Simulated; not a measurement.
# LaSi seen along its three axes

LaSi, orthorhombic, space group Cmcm (No. 63), a = 4.610 Å, b = 13.440 Å and c = 6.655 Å. The picture shows the structure after relaxing cell and atoms with r²SCAN.

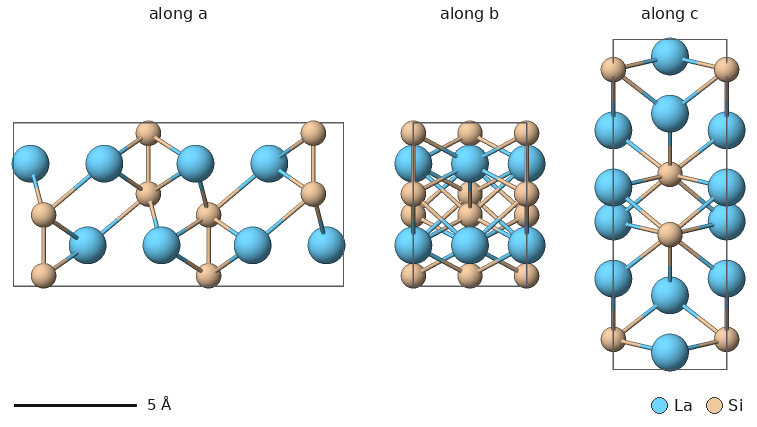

All three outlines are rectangles: b and c (13.44 by 6.66 Å) down a, a and c (4.61 by 6.66 Å) down b and a and b (4.61 by 13.44 Å) down c.

Atoms that lie behind one another merge in such a view: the 24 balls drawn show at 16 places down a, 18 places down b and 18 places down c.

The run says nothing on whether this crystal structure is the stable one.

The run (cell relaxation, r2SCAN, LaSi, 8 atoms, k-mesh 9×9×6, cutoff 500 eV) took 1.9 min on 4 threads of Arm Neoverse V1, shared host.
